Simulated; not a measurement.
# BS+ (quintet): one geometry, many settings

Aim: run BS+ (quintet) at one geometry under a spread of methods and options, and see what each costs and gives.

Method: the settings change from run to run; program: unnamed code, Gaussian basis.

8 further runs of the same task are left out: 4 that didn't finish, 4 set aside as unsound or not needed.

### 1 The system

The geometry is a PBE0/def2-TZVP stationary point (not a proven minimum) of the parent state, kept for this charge and spin.

2 atoms, charge 1, spin multiplicity 5.

Atoms are counted from 1 here; the program's logs count them from 0.

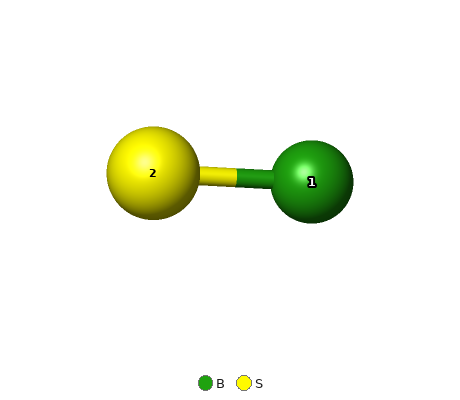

The geometry (boron green, sulfur yellow); atoms are numbered from 1 in the order of the file.

### 2 HF/6-31G

Contents of in.yaml:

```yaml
crystal:
  periodic: [false, false, false]
  atoms:
    - {symbol: B, position_ang: [0.000000, 0.000000, 0.000000]}
    - {symbol: S, position_ang: [0.000000, 0.000000, 1.703300]}
basis:
  gaussian: {orbitals: 6-31G}
total_charge: 1
magnetization: {spin_polarized: true, initial_magnetization: 4}
hamiltonian: {xc: hf}
scf: {lower_state_search: off}
output: {orbitals: {seedname: orbitals}}
```

Started as:

```bash
$ dft run in.yaml --threads 1 --pin off --events-out ev --progress --plain --max-ram 2393MiB
```

What it wrote:

```text
Functional definition: HF
  name "HF"
  cite "Fock, Z. Phys. 61, 126 (1930) doi:10.1007/BF01340294"
  parent pbe
  exchange = exact_x
  correlation = 0
these checks for a lower state are left out or cut short: stability, starts, cluster_reference, orbital_swaps, neighbouring_geometries, increment
266 factors; integrals over basis functions are off by at most 1.6e-4 eV
mean field evaluation 1: about -11472.1512 eV, gradient 7.1e0 eV
mean field evaluation 2: about -11472.3162 eV, gradient 7.4e0 eV
mean field evaluation 4: about -11473.3445 eV, gradient 1.2e0 eV
mean field evaluation 8: about -11473.3815 eV, gradient 4.8e-4 eV
mean field evaluation 16: about -11473.3815 eV, gradient 1.0e-6 eV
mean field -11473.38152099 eV, -421.6389939590 hartree, gradient 1.0e-6 eV, S^2 6.004234; 0 other end points of the search recorded, 0 dependent functions left out
reference -11473.38152099 eV, -421.6389939590 hartree; 12, 8 occupied and 10, 14 virtual orbitals, 266 factors
Total energy: -11473.38152099 eV, -421.6389939590 hartree
Checks for a lower state left out: stability, starts, cluster_reference, orbital_swaps, neighbouring_geometries, increment
```

It took 0.09 s on 1 thread of Arm Neoverse V2, shared host.

From the report: ⟨S²⟩ of the determinant 6.004 (pure quintet: 6.00).

### 3 CASSCF(8,6)/6-31++G**

Contents of in.yaml:

```yaml
crystal:
  periodic: [false, false, false]
  atoms:
    - {symbol: B, position_ang: [0.000000, 0.000000, 0.000000]}
    - {symbol: S, position_ang: [0.000000, 0.000000, 1.703300]}
basis:
  gaussian: {orbitals: "6-31++G**"}
total_charge: 1
magnetization: {spin_polarized: false, initial_magnetization: 4}
correlation: {active_space: {window: {electrons: 8, orbitals: 6}, states: [{multiplicity: 5, weights: [0.5, 1, 1, 1]}], root: 1}}
accuracy: high
```

Same command.

What it wrote:

```text
Functional definition: HF
  name "HF"
  cite "Fock, Z. Phys. 61, 126 (1930) doi:10.1007/BF01340294"
  parent pbe
  exchange = exact_x
  correlation = 0
695 factors; integrals over basis functions are off by at most 3.5e-9 eV
mean field evaluation 1: about -11472.8842 eV, gradient 9.8e0 eV
mean field evaluation 2: about -11472.9487 eV, gradient 9.8e0 eV
mean field evaluation 4: about -11474.3817 eV, gradient 1.5e0 eV
mean field evaluation 8: about -11474.4123 eV, gradient 3.1e-1 eV
mean field evaluation 16: about -11474.4128 eV, gradient 7.3e-9 eV
mean field evaluation 32: about -11474.3971 eV, gradient 1.4e0 eV
mean field -11474.41284997 eV, -421.6768945999 hartree, gradient 7.8e-9 eV, S^2 6.000000; 2 other end points of the search recorded, 0 dependent functions left out
reference -11474.41284997 eV, -421.6768945999 hartree; 12, 8 occupied and 30, 34 virtual orbitals, 695 factors
state -11474.12802869 eV, -421.6664276110 hartree
state -11471.22498569 eV, -421.5597427485 hartree
state -11470.82244267 eV, -421.5449495656 hartree
state -11464.27506287 eV, -421.3043377956 hartree
Total energy: -11471.22498569 eV, -421.5597427485 hartree
```

Run time: 1 s. Hardware: 1 thread of Arm Neoverse V2, shared host.

From the report: 15 determinants; active occupations (of the averaged states) 2.00, 1.29, 1.29, 1.29, 1.15, 1.00.

### 4 HF/STO-3G

Contents of in.yaml:

```yaml
crystal:
  periodic: [false, false, false]
  atoms:
    - {symbol: B, position_ang: [0.000000, 0.000000, 0.000000]}
    - {symbol: S, position_ang: [0.000000, 0.000000, 1.703300]}
basis:
  gaussian: {orbitals: STO-3G}
total_charge: 1
magnetization: {spin_polarized: false, initial_magnetization: 4}
hamiltonian: {xc: hf}
output: {orbitals: {seedname: orbitals}}
```

The command is unchanged.

What it wrote:

```text
Functional definition: HF
  name "HF"
  cite "Fock, Z. Phys. 61, 126 (1930) doi:10.1007/BF01340294"
  parent pbe
  exchange = exact_x
  correlation = 0
157 factors; integrals over basis functions are off by at most 4.1e-5 eV
mean field evaluation 1: about -11348.9338 eV, gradient 8.1e0 eV
mean field evaluation 2: about -11348.9536 eV, gradient 8.1e0 eV
mean field evaluation 4: about -11350.2181 eV, gradient 8.3e-1 eV
mean field evaluation 8: about -11350.2292 eV, gradient 9.6e-6 eV
mean field -11350.22922186 eV, -417.1132304417 hartree, gradient 9.7e-6 eV, S^2 6.000000; 0 other end points of the search recorded, 0 dependent functions left out
reference -11350.22922186 eV, -417.1132304417 hartree; 12, 8 occupied and 2, 6 virtual orbitals, 157 factors
Total energy: -11350.22922186 eV, -417.1132304417 hartree
```

Wall time 0.06 s (1 thread of Arm Neoverse V2, shared host).

### 5 MP2 on ROHF/cc-pVDZ

Contents of in.yaml:

```yaml
crystal:
  periodic: [false, false, false]
  atoms:
    - {symbol: B, position_ang: [0.000000, 0.000000, 0.000000]}
    - {symbol: S, position_ang: [0.000000, 0.000000, 1.703300]}
basis:
  gaussian: {orbitals: cc-pVDZ}
total_charge: 1
magnetization: {spin_polarized: false, initial_magnetization: 4}
correlation: {method: mp2, electrons: outside_noble_gas}
```

Same command.

What it wrote:

```text
Functional definition: HF
  name "HF"
  cite "Fock, Z. Phys. 61, 126 (1930) doi:10.1007/BF01340294"
  parent pbe
  exchange = exact_x
  correlation = 0
325 factors; integrals over basis functions are off by at most 1.1e-3 eV
mean field evaluation 1: about -11473.2600 eV, gradient 8.8e0 eV
mean field evaluation 2: about -11473.5736 eV, gradient 9.2e0 eV
mean field evaluation 4: about -11474.9017 eV, gradient 1.3e0 eV
mean field evaluation 8: about -11474.9395 eV, gradient 3.0e-1 eV
mean field evaluation 16: about -11473.8127 eV, gradient 8.2e0 eV
mean field -11474.94001487 eV, -421.6962675526 hartree, gradient 3.2e-6 eV, S^2 6.000000; 2 other end points of the search recorded, 0 dependent functions left out
mean field evaluation 32: about -11473.7938 eV, gradient 8.0e0 eV
6 core orbitals not correlated: weight in the atoms' cores, before any rotation towards them, 1.000 or more for the frozen orbitals, at most 0.000 for the correlated occupied ones
reference -11474.94001487 eV, -421.6962675526 hartree; 6, 2 occupied and 20, 24 virtual orbitals, 325 factors
second order -2.86546708 eV of doubles, -0.09584615 eV of singles
Total energy: -11477.90132810 eV, -421.8050938066 hartree
```

Run time: 0.24 s. Hardware: 1 thread of Arm Neoverse V2, shared host.

### 6 CASSCF(4,9)/6-31G

Contents of in.yaml:

```yaml
crystal:
  periodic: [false, false, false]
  atoms:
    - {symbol: B, position_ang: [0.000000, 0.000000, 0.000000]}
    - {symbol: S, position_ang: [0.000000, 0.000000, 1.703300]}
basis:
  gaussian: {orbitals: 6-31G, fitting: {mean_field: def2-universal-jkfit}, point_charges: [{charge: -1.00, position_ang: [4.143, 0.230, -0.455]}]}
total_charge: 1
magnetization: {spin_polarized: false, initial_magnetization: 4}
correlation: {active_space: {window: {electrons: 4, orbitals: 9}}}
output: {forces: true}
```

The command is unchanged.

What it wrote, shortened:

```text
Functional definition: HF
  name "HF"
  cite "Fock, Z. Phys. 61, 126 (1930) doi:10.1007/BF01340294"
  parent pbe
[...]
203 factors; integrals over basis functions are off by at most 1.6e-3 eV
[...]
mean field -11476.67033568 eV, -421.7598556698 hartree, gradient 1.6e-6 eV, S^2 6.000000; 5 other end points of the search recorded, 0 dependent functions left out
reference -11476.67033568 eV, -421.7598556698 hartree; 12, 8 occupied and 10, 14 virtual orbitals, 203 factors
state -11476.76308247 eV, -421.7632640512 hartree
[...]
Total energy: -11476.76308247 eV, -421.7632640512 hartree
Atom 0 at     0.000000     0.000000     0.000000 Å, force     0.272199     0.015111    -8.121375 eV/Å
Atom 1 at     0.000000     0.000000     1.703300 Å, force     0.485637     0.026960     7.838488 eV/Å
Dipole moment:     0.113203     0.006285    -0.144979 e Å
```

Run time: 0.88 s. Hardware: 1 thread of Arm Neoverse V2, shared host.

From the report: 126 determinants; active occupations 1.00, 1.00, 1.00, 1.00, 0.00, 0.00, 0.00, 0.00, 0.00.

### 7 CCSD on UHF/cc-pVDZ

Contents of in.yaml:

```yaml
crystal:
  periodic: [false, false, false]
  atoms:
    - {symbol: B, position_ang: [0.000000, 0.000000, 0.000000]}
    - {symbol: S, position_ang: [0.000000, 0.000000, 1.703300]}
basis:
  gaussian: {orbitals: cc-pVDZ}
total_charge: 1
magnetization: {spin_polarized: true, initial_magnetization: 4}
correlation: {method: ccsd, electrons: all}
accuracy: high
output: {forces: true}
```

The command is unchanged.

What it wrote, shortened:

```text
Functional definition: HF
  name "HF"
  cite "Fock, Z. Phys. 61, 126 (1930) doi:10.1007/BF01340294"
  parent pbe
[...]
621 factors; integrals over basis functions are off by at most 3.7e-9 eV
[...]
mean field -11475.09426342 eV, -421.7019360824 hartree, gradient 1.3e-8 eV, S^2 6.013062; 4 other end points of the search recorded, 0 dependent functions left out
determinant -11475.09426342 eV, -421.7019360824 hartree, with singles and doubles -11478.78178310 eV, -421.8374499313 hartree
determinant -11472.27175560 eV, -421.5982108330 hartree, with singles and doubles -11476.01725775 eV, -421.7358554983 hartree
determinant -11471.81562553 eV, -421.5814483625 hartree, with singles and doubles -11475.52771762 eV, -421.7178652303 hartree
reference -11475.09426342 eV, -421.7019360824 hartree; 12, 8 occupied and 20, 24 virtual orbitals, 621 factors
second order -2.98557876 eV of doubles, -0.00000000 eV of singles
cycle   1  -3.68748664 eV  change    3.3e-5 eV  update   3.4e-4
[...]
cycle  16  -3.68755536 eV  change   7.8e-10 eV  update  8.5e-10
[...]
Total energy: -11478.78181878 eV, -421.8374512423 hartree
Atom 0 at     0.000000     0.000000     0.000000 Å, force    -0.000000     0.000000    -6.860243 eV/Å
Atom 1 at     0.000000     0.000000     1.703300 Å, force     0.000000    -0.000000     6.860243 eV/Å
Dipole moment:     0.000000     0.000000    -0.006579 e Å
```

It took 5.5 s on 1 thread of Arm Neoverse V2, shared host.

From the report: ⟨S²⟩ of the determinant 6.013 (pure quintet: 6.00); correlation -3.6876 eV; T1 0.011; largest double amplitude 0.04.

### 8 The runs in one table

Where basis and cores are those of an earlier FCI/6-31G run (-11474.5979 eV), and the state is the same kind, the miss against it is given.

| level | correlated | functions | energy (eV) | from FCI (meV) | time |
| --- | --- | --- | --- | --- | --- |
| HF/6-31G |  | 22 | -11473.3815 | 1216.4 | 0.09 s |
| CASSCF(8,6)/6-31++G** (excited root 1 of an average) |  | 42 | -11471.2250 |  | 1 s |
| HF/STO-3G |  | 14 | -11350.2292 |  | 0.06 s |
| MP2 on ROHF/cc-pVDZ | outside noble gas | 32 | -11477.9013 |  | 0.24 s |
| CASSCF(4,9)/6-31G (beside a point charge) |  | 22 | -11476.7631 |  | 0.88 s |
| CCSD on UHF/cc-pVDZ | all | 32 | -11478.7818 |  | 5.5 s |

### 9 Outcome

```
quantity                       value
    runs                           6
quickest           HF/STO-3G, 0.06 s
 slowest  CCSD on UHF/cc-pVDZ, 5.5 s
```

Total energies in different bases, with other cores or another treatment of relativity can't be set against each other. CCSD on UHF/cc-pVDZ took 92 times as long as HF/STO-3G; the jobs differ in more than the method. Hartree-Fock, CASSCF and CASCI lack dynamic correlation by design.
